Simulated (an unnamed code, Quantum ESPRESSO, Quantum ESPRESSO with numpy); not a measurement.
# Quantum ESPRESSO and the unnamed code on the carriers of K2Se, part 3 of 4

Aim: do two plane-wave programs agree on the gap, masses and deformation potentials of K2Se?

Quantum ESPRESSO 7.5 and the unnamed code; DFT LDA, scalar-relativistic, plane waves, GBRV ultrasoft pseudopotentials (the session's first sound run).

So far, gap on the ground-state mesh (eV): step 2 (ground state, Quantum ESPRESSO) 2.11.

## (5) Transport from the interpolated bands, Quantum ESPRESSO

The bands are interpolated by star functions and summed on a fine mesh. With rigid bands and one relaxation time τ, the Seebeck coefficient is free of τ and the conductivities scale with it.

This step: DFT LDA, scalar-relativistic, plane waves, GBRV ultrasoft pseudopotentials (Quantum ESPRESSO with numpy post-processing).

This step gave:

| Property | Result |
| --- | --- |
| hole density-of-states mass at 300 K | 26.3 m_e, all valleys |
| electron density-of-states mass at 300 K | 0.306 m_e, all valleys; rough where light |
| gap used | 2.11 eV |

Mean of the diagonal. Seebeck coefficient against n-type doping:

| n-type doping (cm^-3) | 300 K (μV/K) | 600 K (μV/K) | 900 K (μV/K) |
| --- | --- | --- | --- |
| 1.0e17 | -538 | -629 | -684 |
| 1.0e18 | -342 | -432 | -486 |
| 3.0e18 | -250 | -338 | -392 |
| 1.0e19 | -158 | -239 | -290 |
| 3.0e19 | -90.6 | -156 | -203 |
| 1.0e20 | -44.1 | -84.8 | -120 |
| 3.0e20 | -22.1 | -44.3 | -65.9 |
| 1.0e21 | -10.7 | -24.3 | - |

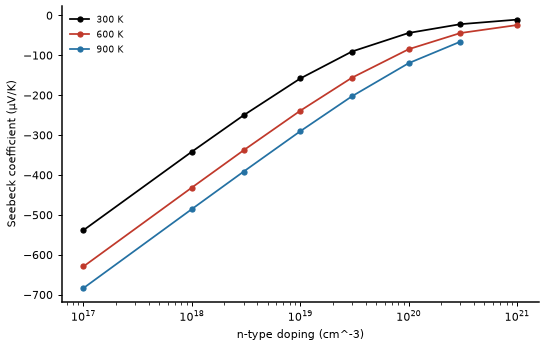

Seebeck coefficient against n-type doping.

Mean of the diagonal. Table of Seebeck coefficient by p-type doping:

```
p-type doping (cm^-3)  300 K (μV/K)  600 K (μV/K)  900 K (μV/K)
               1.0e17          1080          1132          1146
               1.0e18           882           934           952
               3.0e18           787           839           857
               1.0e19           683           736           753
               3.0e19           589           641           659
               1.0e20           485           537           555
               3.0e20           390           442           460
               1.0e21           287           338           356
```

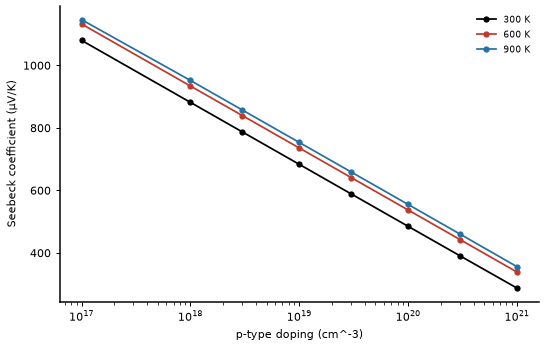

Seebeck coefficient against p-type doping.

Settings: bands on 14×14×14 points, 692 star functions (5 a point), sums on 90×90×90; no shift of the gap.

## (6) Deformation potentials, Quantum ESPRESSO

Levels of different cells share no zero. Differences between bands need none; single edges are taken against the potential at the nuclei and a deep semicore band.

This step gave:

- bulk modulus: 21.8 GPa
- conduction volume potential: -0.594 eV, from the deepest semicore band
- valence volume potential: 1.453 eV, from the deepest semicore band
- C11: 35.2 GPa
- C12: 14.8 GPa
- C44: 8.8 GPa
- effective acoustic potentials: 0.59 eV, electrons, as the scattering model takes them: the volume part, with a shear part where a uniaxial potential or b and d were obtained; below cubic symmetry the r.m.s. over the strain directions that were run, each counted once
- volume deformation potential of the gap: -2.048 eV, dE_gap/dlnV
- pressure coefficient of the gap: 93.8 meV/GPa

Central differences at +-0.01; hydro per unit volume strain; trig: xy = yz = xz; mean over a degenerate set; potential at the nuclei: smooth potential under a Gaussian of 0.2 Å, mean over atoms; neither reference gives absolute potentials. Deformation, by row:

```csv
strain,band,point,kx (Å⁻¹),ky (Å⁻¹),kz (Å⁻¹),"dE/d(strain), from the electrostatic potential at the nuclei (eV)",the same from the deepest semicore band (eV),lowest branch less the mean (eV),highest branch less the mean (eV)
hydro,conduction,Γ,0,0,0,-0.53,-0.594,-,-
hydro,valence,X,-0.848,0,0,1.517,1.453,0,0
zz,conduction,Γ,0,0,0,-0.528,-0.596,-,-
zz,valence,X,-0.848,0,0,1.015,0.948,-0.298,0.298
zz,valence,X,0,0,-0.848,2.524,2.457,0,0
trig,conduction,Γ,0,0,0,-0.02,-0.023,-,-
trig,valence,X,-0.848,0,0,-0.012,-0.015,-2.143,2.143
```

One per cent more volume, by uniform scaling, moves the gap of 2.11 eV by -20 meV.

## (7) Zone-centre phonons and dielectric response, Quantum ESPRESSO

The response to fields and displacements at Γ gives ε∞, the Born charges and the optical modes.

This step: DFT LDA, scalar-relativistic, plane waves, GBRV ultrasoft pseudopotentials (Quantum ESPRESSO 7.5).

File ph.in:

```
phonons
 &inputph
    prefix='x',
    outdir='./tmp',
    fildyn='g.dyn',
    tr2_ph=1.0d-16,
    epsil=.true.,
 /
0.000000000 0.000000000 0.000000000
```

File scf.in:

```
 &control
    calculation='scf',
    prefix='x',
    outdir='./tmp',
    pseudo_dir='./pseudo',
    tprnfor=.true.,
    tstress=.true.,
 /
 &system
    ibrav=0,
    nat=3,
    ntyp=2,
    ecutwfc=40.0,
    ecutrho=240.0,
    occupations='fixed',
    nbnd=14,
 /
 &electrons
    conv_thr=1.0d-12,
    mixing_beta=0.7,
    electron_maxstep=100,
 /
ATOMIC_SPECIES
 K      39.0983  K.upf
 Se     78.9710  Se.upf
CELL_PARAMETERS angstrom
     0.000000000    3.703401391    3.703401391
     3.703401391    0.000000000    3.703401391
     3.703401391    3.703401391    0.000000000
ATOMIC_POSITIONS crystal
 K      0.250000000   0.250000000   0.250000000
 K      0.750000000   0.750000000   0.750000000
 Se     0.000000000   0.000000000   0.000000000
K_POINTS automatic
 6 6 6 0 0 0
```

On the command line:

```
> OMP_NUM_THREADS=1 mpirun -n 4 ph.x -nk 4 -in ph.in > ph.out
```

What it wrote:

```text
[banner, memory and clock lines left out]
Program PHONON v.7.5

     ./tmp/x.save/

     IMPORTANT: XC functional enforced from input :
     Exchange-correlation= PZ
                           (   1   1   0   0   0   0   0)
     Any further DFT definition will be discarded
     Please, verify this is what you really want

     G-vector sticks info

     Reading collected, re-writing distributed wavefunctions in ./tmp/

     Number and degeneracy of irreps per q-point
       N         xq(1)         xq(2)         xq(3)   N irreps
       1   0.000000000   0.000000000   0.000000000       3
        3   3   3

     Calculation of q =    0.0000000   0.0000000   0.0000000

     phonons

     bravais-lattice index     =            0
     lattice parameter (alat)  =       9.8973  a.u.
     unit-cell volume          =     685.5339 (a.u.)^3
     number of atoms/cell      =            3
     number of atomic types    =            2
     kinetic-energy cut-off    =      40.0000  Ry
     charge density cut-off    =     240.0000  Ry
     convergence threshold     =      1.0E-16
     beta                      =       0.7000
     number of iterations used =            4
     Exchange-correlation= PZ
                           (   1   1   0   0   0   0   0)

     celldm(1)=    9.89725  celldm(2)=    0.00000  celldm(3)=    0.00000
     celldm(4)=    0.00000  celldm(5)=    0.00000  celldm(6)=    0.00000

     crystal axes: (cart. coord. in units of alat)
               a(1) = (  0.0000  0.7071  0.7071 )
               a(2) = (  0.7071  0.0000  0.7071 )
               a(3) = (  0.7071  0.7071  0.0000 )

     reciprocal axes: (cart. coord. in units 2 pi/alat)
               b(1) = ( -0.7071  0.7071  0.7071 )
               b(2) = (  0.7071 -0.7071  0.7071 )
               b(3) = (  0.7071  0.7071 -0.7071 )

     Atoms inside the unit cell:

     Cartesian axes

     site n.  atom      mass           positions (alat units)
        1  K      39.0983   tau(    1) = (    0.35355    0.35355    0.35355  )
        2  K      39.0983   tau(    2) = (    1.06066    1.06066    1.06066  )
        3  Se     78.9710   tau(    3) = (    0.00000    0.00000    0.00000  )

     Computing dynamical matrix for
                    q = (   0.0000000   0.0000000   0.0000000 )

     49 Sym.Ops. (with q -> -q+G )

     G cutoff =  595.4987  (  43143 G-vectors)     FFT grid: ( 50, 50, 50)
     G cutoff =  396.9991  (  23409 G-vectors)  smooth grid: ( 40, 40, 40)
     number of k points=    16
                       cart. coord. in units 2pi/alat
        k(    1) = (   0.0000000   0.0000000   0.0000000), wk =   0.0092593
        k(    2) = (   0.1178511   0.1178511  -0.1178511), wk =   0.0740741
        k(    3) = (   0.2357023   0.2357023  -0.2357023), wk =   0.0740741
        k(    4) = (  -0.3535534  -0.3535534   0.3535534), wk =   0.0370370
        k(    5) = (   0.2357023   0.0000000  -0.0000000), wk =   0.0555556
        k(    6) = (   0.3535534   0.1178511  -0.1178511), wk =   0.2222222
        k(    7) = (  -0.2357023  -0.4714045   0.4714045), wk =   0.2222222
        k(    8) = (  -0.1178511  -0.3535534   0.3535534), wk =   0.2222222
        k(    9) = (   0.0000000  -0.2357023   0.2357023), wk =   0.1111111
        k(   10) = (   0.4714045   0.0000000  -0.0000000), wk =   0.0555556
        k(   11) = (  -0.1178511  -0.5892557   0.5892557), wk =   0.2222222
        k(   12) = (  -0.0000000  -0.4714045   0.4714045), wk =   0.1111111
        k(   13) = (  -0.7071068   0.0000000   0.0000000), wk =   0.0277778
        k(   14) = (  -0.2357023  -0.4714045   0.7071068), wk =   0.2222222
        k(   15) = (  -0.1178511  -0.3535534   0.5892557), wk =   0.2222222
        k(   16) = (  -0.7071068   0.2357023   0.0000000), wk =   0.1111111

     PseudoPot. # 1 for K  read from file:
     ./pseudo/K.upf
     Pseudo is Ultrasoft + core correction, Zval =  9.0
     Using radial grid of  841 points,  6 beta functions with:
                l(1) =   0
                l(2) =   0
                l(3) =   1
                l(4) =   1
                l(5) =   2
                l(6) =   2
     Q(r) pseudized with  6 coefficients,  rinner =    1.500   1.500   1.500
                                                       1.500   1.500

     PseudoPot. # 2 for Se read from file:
     ./pseudo/Se.upf
     Pseudo is Ultrasoft + core correction, Zval =  6.0
     Using radial grid of  877 points,  6 beta functions with:
                l(1) =   0
                l(2) =   0
                l(3) =   1
                l(4) =   1
                l(5) =   2
                l(6) =   2
     Q(r) pseudized with  8 coefficients,  rinner =    1.300   1.300   1.300
                                                       1.300   1.300

     Mode symmetry, O_h (m-3m)  point group:

     Electric field:
     Dielectric constant
     Born effective charges as d Force / d E

     Atomic displacements:
     There are    3 irreducible representations

     Representation     1      3 modes -  To be done

     Representation     2      3 modes -  To be done

     Representation     3      3 modes -  To be done

     Alpha used in Ewald sum =   2.3000

     Electric Fields Calculation

      thresh= 1.000E-02 alpha_mix =  0.700 |ddv_scf|^2 =  2.222E-07

      thresh= 4.714E-05 alpha_mix =  0.700 |ddv_scf|^2 =  2.795E-08

      thresh= 1.672E-05 alpha_mix =  0.700 |ddv_scf|^2 =  1.886E-10

      thresh= 1.373E-06 alpha_mix =  0.700 |ddv_scf|^2 =  1.740E-11

      thresh= 4.172E-07 alpha_mix =  0.700 |ddv_scf|^2 =  6.176E-13

      thresh= 7.859E-08 alpha_mix =  0.700 |ddv_scf|^2 =  8.510E-16

      thresh= 2.917E-09 alpha_mix =  0.700 |ddv_scf|^2 =  4.041E-17

     End of electric fields calculation

          Dielectric constant in cartesian axis

          (       3.453248030      -0.000000000       0.000000000 )
          (       0.000000000       3.453248030      -0.000000000 )
          (      -0.000000000       0.000000000       3.453248030 )

          Effective charges (d Force / dE) in cartesian axis without acoustic sum rule applied (asr)

           atom    1  K     Mean Z*:        0.91188
      Ex  (        0.91188       -0.00000       -0.00000 )
      Ey  (       -0.00000        0.91188       -0.00000 )
      Ez  (       -0.00000       -0.00000        0.91188 )
           atom    2  K     Mean Z*:        0.91188
      Ex  (        0.91188        0.00000       -0.00000 )
      Ey  (       -0.00000        0.91188       -0.00000 )
      Ez  (       -0.00000       -0.00000        0.91188 )
           atom    3  Se    Mean Z*:       -1.85251
      Ex  (       -1.85251        0.00000       -0.00000 )
      Ey  (        0.00000       -1.85251        0.00000 )
      Ez  (        0.00000        0.00000       -1.85251 )

          Effective charges Sum: Mean:       -0.02875
             -0.02875       -0.00000       -0.00000
              0.00000       -0.02875       -0.00000
             -0.00000       -0.00000       -0.02875

          Effective charges (d Force / dE) in cartesian axis with asr applied:
           atom    1  K     Mean Z*:        0.92146
      E*x (        0.92146       -0.00000       -0.00000 )
      E*y (       -0.00000        0.92146       -0.00000 )
      E*z (       -0.00000       -0.00000        0.92146 )
           atom    2  K     Mean Z*:        0.92146
      E*x (        0.92146        0.00000        0.00000 )
      E*y (       -0.00000        0.92146       -0.00000 )
      E*z (        0.00000       -0.00000        0.92146 )
           atom    3  Se    Mean Z*:       -1.84293
      E*x (       -1.84293        0.00000        0.00000 )
      E*y (        0.00000       -1.84293        0.00000 )
      E*z (        0.00000        0.00000       -1.84293 )

     Representation #   1 modes #   1   2   3

     Self-consistent Calculation

      thresh= 1.000E-02 alpha_mix =  0.700 |ddv_scf|^2 =  4.082E-07

      thresh= 6.389E-05 alpha_mix =  0.700 |ddv_scf|^2 =  7.452E-08

      thresh= 2.730E-05 alpha_mix =  0.700 |ddv_scf|^2 =  6.799E-11

      thresh= 8.246E-07 alpha_mix =  0.700 |ddv_scf|^2 =  1.267E-13

      thresh= 3.560E-08 alpha_mix =  0.700 |ddv_scf|^2 =  3.884E-15

      thresh= 6.232E-09 alpha_mix =  0.700 |ddv_scf|^2 =  3.301E-17

     End of self-consistent calculation

     Convergence has been achieved

     Representation #   2 modes #   4   5   6

     Self-consistent Calculation

      thresh= 1.000E-02 alpha_mix =  0.700 |ddv_scf|^2 =  6.090E-08

      thresh= 2.468E-05 alpha_mix =  0.700 |ddv_scf|^2 =  8.628E-09

      thresh= 9.289E-06 alpha_mix =  0.700 |ddv_scf|^2 =  1.452E-10

[...]
thresh= 2.455E-09 alpha_mix =  0.700 |ddv_scf|^2 =  1.621E-17

     End of self-consistent calculation

     Convergence has been achieved

     Representation #   3 modes #   7   8   9

     Self-consistent Calculation

      thresh= 1.000E-02 alpha_mix =  0.700 |ddv_scf|^2 =  2.294E-07

      thresh= 4.789E-05 alpha_mix =  0.700 |ddv_scf|^2 =  3.700E-08

      thresh= 1.923E-05 alpha_mix =  0.700 |ddv_scf|^2 =  2.044E-10

      thresh= 1.430E-06 alpha_mix =  0.700 |ddv_scf|^2 =  8.608E-12

      thresh= 2.934E-07 alpha_mix =  0.700 |ddv_scf|^2 =  1.271E-14

      thresh= 1.127E-08 alpha_mix =  0.700 |ddv_scf|^2 =  1.973E-16

      thresh= 1.404E-09 alpha_mix =  0.700 |ddv_scf|^2 =  6.121E-18

     End of self-consistent calculation

     Convergence has been achieved

     Number of q in the star =    1
     List of q in the star:
          1   0.000000000   0.000000000   0.000000000

          Dielectric constant in cartesian axis

          (       3.453248030      -0.000000000       0.000000000 )
          (       0.000000000       3.453248030      -0.000000000 )
          (      -0.000000000       0.000000000       3.453248030 )

          Effective charges (d Force / dE) in cartesian axis without acoustic sum rule applied (asr)

           atom    1  K     Mean Z*:        0.91188
      Ex  (        0.91188       -0.00000       -0.00000 )
      Ey  (       -0.00000        0.91188       -0.00000 )
      Ez  (       -0.00000       -0.00000        0.91188 )
           atom    2  K     Mean Z*:        0.91188
      Ex  (        0.91188        0.00000       -0.00000 )
      Ey  (       -0.00000        0.91188       -0.00000 )
      Ez  (       -0.00000       -0.00000        0.91188 )
           atom    3  Se    Mean Z*:       -1.85251
      Ex  (       -1.85251        0.00000       -0.00000 )
      Ey  (        0.00000       -1.85251        0.00000 )
      Ez  (        0.00000        0.00000       -1.85251 )

          Effective charges Sum: Mean:       -0.02875
             -0.02875       -0.00000       -0.00000
              0.00000       -0.02875       -0.00000
             -0.00000       -0.00000       -0.02875

          Effective charges (d Force / dE) in cartesian axis with asr applied:
           atom    1  K     Mean Z*:        0.92146
      E*x (        0.92146       -0.00000       -0.00000 )
      E*y (       -0.00000        0.92146       -0.00000 )
      E*z (       -0.00000       -0.00000        0.92146 )
           atom    2  K     Mean Z*:        0.92146
      E*x (        0.92146        0.00000        0.00000 )
      E*y (       -0.00000        0.92146       -0.00000 )
      E*z (        0.00000       -0.00000        0.92146 )
           atom    3  Se    Mean Z*:       -1.84293
      E*x (       -1.84293        0.00000        0.00000 )
      E*y (        0.00000       -1.84293        0.00000 )
      E*z (        0.00000        0.00000       -1.84293 )

     Diagonalizing the dynamical matrix

     q = (    0.000000000   0.000000000   0.000000000 )

 **************************************************************************
     freq (    1) =       0.081398 [THz] =       2.715139 [cm-1]
     freq (    2) =       0.081398 [THz] =       2.715139 [cm-1]
     freq (    3) =       0.081398 [THz] =       2.715139 [cm-1]
     freq (    4) =       3.911801 [THz] =     130.483624 [cm-1]
     freq (    5) =       3.911801 [THz] =     130.483624 [cm-1]
     freq (    6) =       3.911801 [THz] =     130.483624 [cm-1]
     freq (    7) =       4.154213 [THz] =     138.569628 [cm-1]
     freq (    8) =       4.154213 [THz] =     138.569628 [cm-1]
     freq (    9) =       4.154213 [THz] =     138.569628 [cm-1]
 **************************************************************************

     Mode symmetry, O_h (m-3m)  point group:

     freq (   1-   3) =          2.7  [cm-1]   --> T_1u G_15  G_4- I
     freq (   4-   6) =        130.5  [cm-1]   --> T_2g G_25' G_5+ R
     freq (   7-   9) =        138.6  [cm-1]   --> T_1u G_15  G_4- I
```

ε∞:

```
3.45 0.00 0.00
0.00 3.45 0.00
0.00 0.00 3.45
```

Born charge (rows field, columns displacement), before the sum rule (e), principal values of the symmetric part by kind of site:

| atom | atoms with these values | low | middle | high | mean |
| --- | --- | --- | --- | --- | --- |
| K1 | 2 | 0.91 | 0.91 | 0.91 | 0.91 |
| Se3 | 1 | -1.85 | -1.85 | -1.85 | -1.85 |

In full for Se3:

```
-1.85  0.00  0.00
 0.00 -1.85  0.00
 0.00  0.00 -1.85
```

Normalised displacements of the dynamical-matrix file; no sum rule. Modes at Γ, with each element's share of the kinetic energy:

| mode | frequency (cm⁻¹) | symmetry | K % | Se % |
| --- | --- | --- | --- | --- |
| 1 | 2.7 | T_1u G_15 G_4- I | 50 | 50 |
| 2 | 2.7 | T_1u G_15 G_4- I | 50 | 50 |
| 3 | 2.7 | T_1u G_15 G_4- I | 50 | 50 |
| 4 | 130.5 | T_2g G_25' G_5+ R | 100 | 0 |
| 5 | 130.5 | T_2g G_25' G_5+ R | 100 | 0 |
| 6 | 130.5 | T_2g G_25' G_5+ R | 100 | 0 |
| 7 | 138.6 | T_1u G_15 G_4- I | 50 | 50 |
| 8 | 138.6 | T_1u G_15 G_4- I | 50 | 50 |
| 9 | 138.6 | T_1u G_15 G_4- I | 50 | 50 |

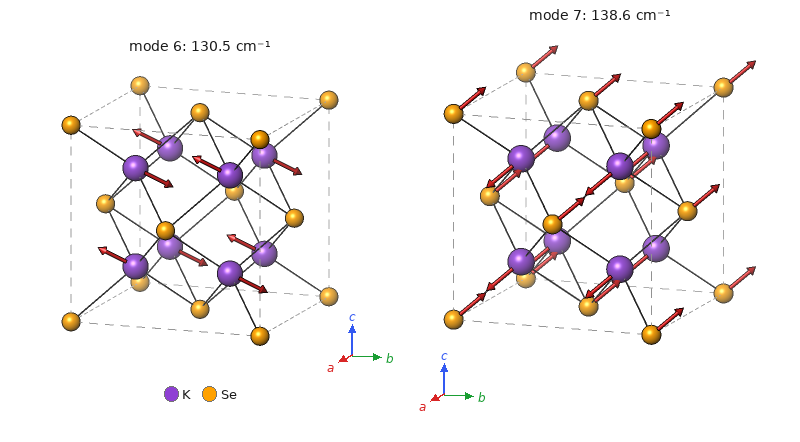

Displacement patterns of modes 6 and 7 at Γ; arrows are exaggerated. Some periodic images of atoms are drawn too.

(Continued in part 4 of 4.)

[Launcher and loader lines and one remark on files are left out of these logs.]

[Logs are printed without paths, hosts, clocks, repeated set-up lines and the standing remarks that a program may print on its own settings, such as how far it seeks lower states.]

[Hosts, paths, dates, database ids (printed as entryN), source tags and the programs' standing remarks are cut or masked in the printed files.]
